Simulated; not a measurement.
Mo3Si8: single-point calculation (part 1 of 2)

- system: Mo3Si8 (slab, 11 atoms in the cell)
- method: DFT, PBEsol, plane waves, PAW, no spin polarisation

The structure derives from an entry of the Crystallography Open Database. Figures and captions count atoms from 1; the log counts them from 0 in places.

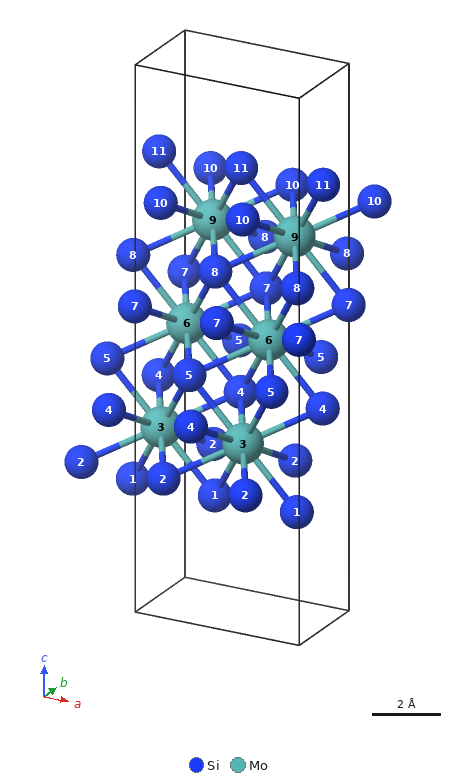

Figure 1. The structure as given in the input (ball-and-stick view of the 2 × 1 repeat of the cell, with the vacuum cut short, seen slightly off an axis; bonded neighbours outside the cell are drawn too; atoms are numbered from 1 in the order of the input).

### Key numbers

| quantity | value |
| --- | --- |
| outcome | converged |
| electrons treated | 74 |
| free energy | −19665.4928 eV |
| Fermi energy | 3.607 eV |
| gap on the k-point mesh | none (metallic) |
| largest force (length of the vector) | 0.790 eV/Å |
| hardware | 1 thread of Arm Neoverse V2, 24 GiB of memory available, shared host |
| wall time | 2.3 min |
| peak memory | 0.8 GiB |

### Remarks

Settings chosen away from the usual ones: kpoints.mp_grid.shift set to [0.5, 0.5, 0.0]; scf.mixing.algorithm set to broyden; scf.mixing.beta set to 0.05; scf.mixing.ndim set to 2; accuracy set to medium; basis.ecutwfc removed. The program warns: the k-point mesh lowers the symmetry that the run can use.

### The input
```yaml
crystal:
  lattice:
    - [3.1900701726, 0.0, 0.0]
    - [-1.5950350863, 4.2234640834, 0.0]
    - [0.0, 0.0, 24.8358911706]
  atoms:
    - { symbol: Si, position: [0.7127290139, 0.4254580277, 0.3019823186] }
    - { symbol: Si, position: [0.4298983551, 0.8597967103, 0.3412162804] }
    - { symbol: Mo, position: [0.142627369, 0.285254738, 0.3810661997] }
    - { symbol: Si, position: [0.8553563829, 0.7107127657, 0.4209161189] }
    - { symbol: Si, position: [0.5725257241, 0.1450514483, 0.4601500808] }
    - { symbol: Mo, position: [0.285254738, 0.570509476, 0.5] }
    - { symbol: Si, position: [0.9979837518, 0.9959675037, 0.5398499192] }
    - { symbol: Si, position: [0.7151530931, 0.4303061863, 0.5790838811] }
    - { symbol: Mo, position: [0.427882107, 0.855764214, 0.6189338003] }
    - { symbol: Si, position: [0.1406111208, 0.2812222417, 0.6587837196] }
    - { symbol: Si, position: [0.8577804621, 0.7155609242, 0.6980176814] }
kpoints:
  mp_grid: { grid: [12, 8, 1], shift: [0.5, 0.5, 0.0] }
hamiltonian:
  xc: pbesol
scf:
  occupations: { method: gaussian, width: 0.1 }
  mixing: { algorithm: broyden, beta: 0.05, ndim: 2 }
output:
  forces: true
  eigenvalues: true
  stress: true
efield:
  axis: 3
  dipole_correction: true
  ramp_width: 0.04
accuracy: medium
```

Command:
```bash
dft run input.yaml --threads 1 --pin off --max-ram 2560MiB --backend cpu --events-out ev --progress --plain --runs-dir out
```

### Log
```
Warning: crystal.symmetry: narrowed to the stabiliser of the k-point mesh — unitary ops 2 → 1; excluded 1 operation that carries a point of the 12×8×1 mesh (shift [0.5, 0.5, 0]) off the mesh (the run samples exactly the mesh kpoints.mp_grid names, as under crystal.symmetry.detect: false, and its converged state has the mesh's symmetry, not the crystal's; ε∞, the Born charges and the force constants of a linear response (`dielectric:` by the response, `phonons.method: dfpt`) are averaged over those of the crystal's operations that the state keeps within a tolerance, where `mesh_tensors`, `unaveraged_element` or `gamma_mean_max_change_ev_ang2` stands beside them; a row that `dielectric.field_direction` solves alone is averaged likewise, with nothing beside; a Γ-centred mesh of equal divisions is mapped onto itself by every operation and keeps the whole group, as does a half-shifted one under kpoints.further_shifts: images)
Engine: dft, aarch64-unknown-linux-gnu
Pseudopotentials: kind: paw
Pseudopotential: Si, paw, valence charge 4, recommended cutoff 420 eV (normal), Si.paw
Pseudopotential: Mo, paw, valence charge 14, recommended cutoff 420 eV (normal), Mo.paw
Functional definition: PBEsol
  exchange = pbesol_x
  correlation = pbesol_c
Crystal: 11 atoms, lattice volume = 334.618 Å³
Basis set: ecut = 420 eV, 6597 PW (Γ), exchange–correlation on 48×64×360 points (8 copies of the dense FFT grid, shifted against one another)
Bands: 48, of which v1, the nominal top of the filled ones, is band 37 counted from 1 (36 counted from 0)
Symmetry: 1 space group operations
k-points: 48 of 96 (time reversal used)
Non-local potential: Si, projectors of the file, l = 0: 2, l = 1: 2, l = 2: 2
Non-local potential: Mo, projectors of the file, l = 0: 3, l = 1: 2, l = 2: 2, l = 3: 1
PAW form: soft (Blöchl's): semilocal exchange-correlation on the pseudo side does not see the compensation charge
PAW frozen core: Si, regenerated for the run's functional, and the local potential with it (the file was generated under x = pbe(κ = 0.804, μ = 0.2195149727645171), c = pbe(β = 0.06672455060314922))
PAW frozen core: Mo, regenerated for the run's functional, and the local potential with it (the file was generated under x = pbe(κ = 0.804, μ = 0.2195149727645171), c = pbe(β = 0.06672455060314922))
PAW one-centre angular grid: Si, 110 points (default); XC on 64 Gauss nodes
PAW one-centre angular grid: Mo, 590 points (default); XC on 64 Gauss nodes
Initial density: superposition of atomic densities (neutral atoms: chi_scale 0, normalization atom), corrected by the library's trained network
Initial wavefunctions: pseudopotential atomic-orbital guess
Functional: x = pbesol(κ = 0.804, μ = 0.12345679012345678), c = pbesol(β = 0.046)
```
